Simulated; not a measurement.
# MoS2: what the fields show

Input

```
crystal:
  lattice:
    - [3.161, 0.0, 0.0]
    - [-1.5805, 2.7375063014, 0.0]
    - [0.0, 0.0, 12.295]
  atoms:
    - { symbol: Mo, position: [0.3333333333, 0.6666666667, 0.25] }
    - { symbol: Mo, position: [0.6666666667, 0.3333333333, 0.75] }
    - { symbol: S, position: [0.3333333333, 0.6666666667, 0.6275] }
    - { symbol: S, position: [0.6666666667, 0.3333333333, 0.1275] }
    - { symbol: S, position: [0.3333333333, 0.6666666667, 0.8725] }
    - { symbol: S, position: [0.6666666667, 0.3333333333, 0.3725] }
scf:
  occupations: { method: fixed }
output:
  forces: true
  stress: true
  eigenvalues: true
  write_density: true
  write_potential: true
  elf: true
  volumetric_format: npy
kpoints:
  mp_grid: { grid: [12, 12, 3] }
hamiltonian:
  xc: lda
relax:
  f_tol: 0.002
  max_steps: 40
```

Run with:

```sh
dft run input.yaml --threads 8 --pin off --max-ram 16384MiB --backend cpu --events-out ev --progress --plain --runs-dir out
```

Below, planes, directions and counts refer to the conventional cell (a = 3.16 Å, b = 3.16 Å, c = 12.29 Å, α = 90.00°, β = 90.00°, γ = 120.00°).

The fields are those of the run's last geometry, not of the input's.

Space group P6₃/mmc; computed pressure about −3 GPa in this cell; computed without spin polarisation.

Theory: DFT LDA, scalar-relativistic, plane waves, PAW.

In a PAW calculation such maps are meaningful between the atoms, not at the nuclei.

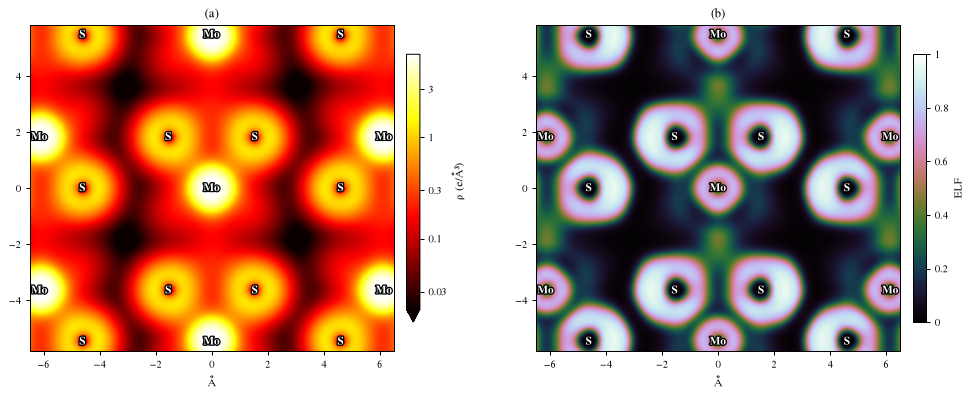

Figure 1. (a) valence electron density; (b) electron localisation function on the (110) plane of the conventional cell.

What do the fields say about this system?

Answer.
- Atoms in the plane: Mo and S.
- Mo–S (2.39 Å): ρ is about 0.62 e/Å³ halfway; the ELF peaks at about 0.85 in the valence shell of S, 0.8 Å from its nucleus, and is about 0.45 at the midpoint.
- Between the atoms the lowest density in this plane is 0.02 e/Å³.
- The features right at Mo lie inside the PAW spheres, where the map follows smoothed inner orbitals and isn't to be read closely.

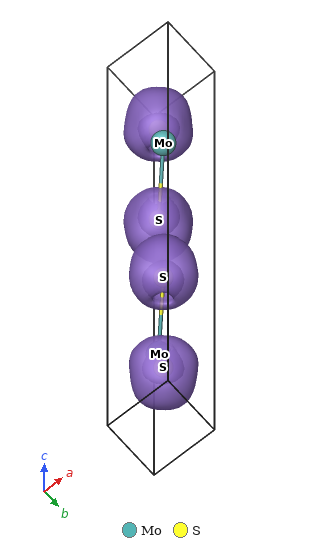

Figure 2. Isosurface of the electron localisation function at 0.75 (purple), seen at an oblique angle. Core shells and regions of very low density are left out. Sticks mark near contacts.

Describe the localisation domains.

Answer. The surface consists of four regions wrapped around S (the valence shell of each), counted in one cell of 6 atoms. Any copies at cell faces, edges or corners count once.

Does the calculation give a band gap?

Answer. It is gapped, with a Kohn–Sham gap of 0.82 eV on the k-point mesh, an upper bound to the gap of this method.

Run time: the LDA relaxation behind this (6 atoms in its input) needed 8.5 s on 8 threads of Arm Neoverse N1, with a peak memory of 0.54 GiB. The host was shared, so the time is rough. The program was a development build.
